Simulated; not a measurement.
# Unfolded bands of Li₃Bi with displaced atoms

Li₃Bi (space group Fm3̄m) with its atoms displaced at random by 0.06 Å (root mean square). The shading is the changed cell's spectral weight at each wave vector k of the small cell; thin lines are the bands of the unchanged one, joined by number, so that crossings can look like narrow gaps. For this picture levels are drawn 120 meV wide (full width at half height); dark means much weight. Taken from an r²SCAN calculation by the program (a plane-wave cutoff of 500 eV and 4 × 4 × 4 k-points). Zero is the highest filled state on the path of each.

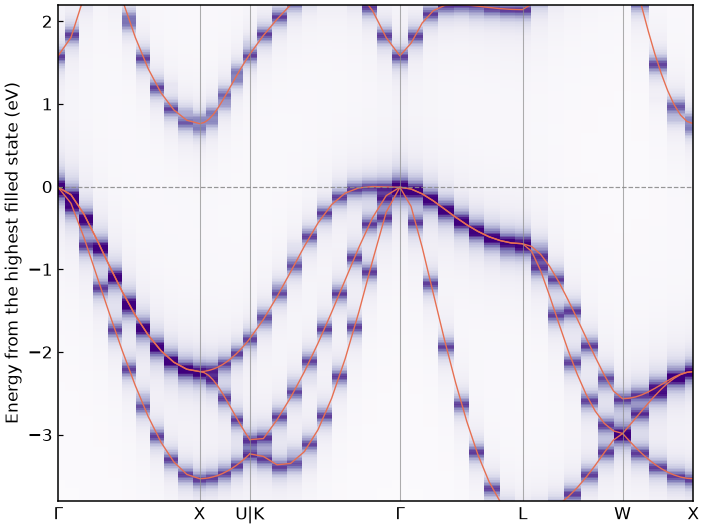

Of the filled weight down to −3.8 eV, 74 % lies in levels that hold at least 0.8 of a state, those at one energy counted together, and 15 % in fragments under 0.5. So the bands are blurred but not washed out by the displacements. On this path the gap is 0.70 eV, against 0.76 eV in the unchanged cell. A real crystal averages over many such arrangements, which smooths the split levels into broad bands. The structure is taken as given: this run doesn't tell whether it is the form that the compound takes at room conditions. Spin–orbit coupling is left out. It splits the 6p states of Bi by over 1 eV, so the real states there look different.

Run times and hardware (r2SCAN, Li3Bi, cutoff 500 eV), all on 2 threads of Arm Neoverse V1, shared host:

| run | atoms | k-mesh | dense mesh | wall time |
| --- | --- | --- | --- | --- |
| SCF, states at listed k-points and DOS | 16 | 4×4×4 | – | 3.1 min |
| SCF, bands and DOS | 4 | 8×8×8 | 10×10×10 | 10 s |
